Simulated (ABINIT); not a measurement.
# Phonon branches of diamond

Diamond (C), cubic, space group Fd3̄m (No. 227); a = 3.538 Å. The phonons were computed with LDA in ABINIT by density-functional perturbation theory on 4 × 4 × 4 wavevectors (a plane-wave cutoff of 1007 eV and 12 × 12 × 12 k-points), at the computed lattice constants. The density of states beside it is slightly smoothed.

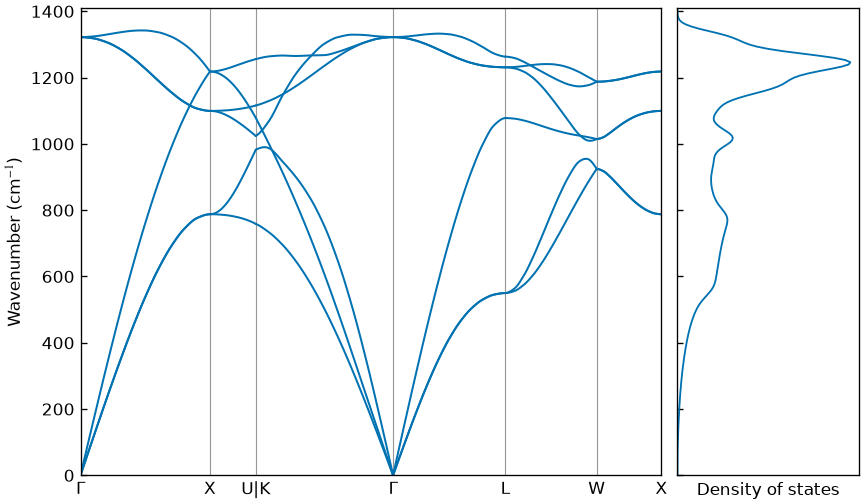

With two atoms in the primitive cell there are six branches, three of them acoustic. On the lines shown the spectrum ends at 1342 cm⁻¹, between Γ and X, about 50 % of the way from Γ. The density of states peaks near 1246 cm⁻¹; half of all modes lie below 1064 cm⁻¹. Along Γ–X, for example, the two lowest branches coincide: they are the transverse acoustic pair, which reaches 788 cm⁻¹ at X. The slopes of the acoustic branches next to Γ give speeds of sound towards X of 12.3 km/s for the two transverse waves and 17.5 km/s for the longitudinal one.

```
point                frequencies (cm⁻¹)
    Γ               0.0 (3×), 1322 (3×)
    X    788 (2×), 1100 (2×), 1218 (2×)
 U, K  759, 982, 1024, 1079, 1116, 1256
    L   550 (2×), 1078, 1231 (2×), 1263
    W    925 (2×), 1015 (2×), 1188 (2×)
```

Wall times in the study that this comes from, which may hold more runs than are used here (ABINIT, LDA, C, 2 atoms, k-mesh 12×12×12, cutoff 37 Ha), on shared hosts:

| run | q-mesh | hardware | wall time |
| --- | --- | --- | --- |
| single point | – | 16 MPI ranks of Arm Neoverse V2 | 1.6 s |
| phonons by linear response | 4×4×4 | 16 MPI ranks of Arm Neoverse V2 | 2.7 min |
| phonon dispersion | 4×4×4 | 1 thread of Arm Neoverse V2 | 0.57 s |

Each time is that of one step. Some steps read the files of earlier runs, which need not all be listed here.
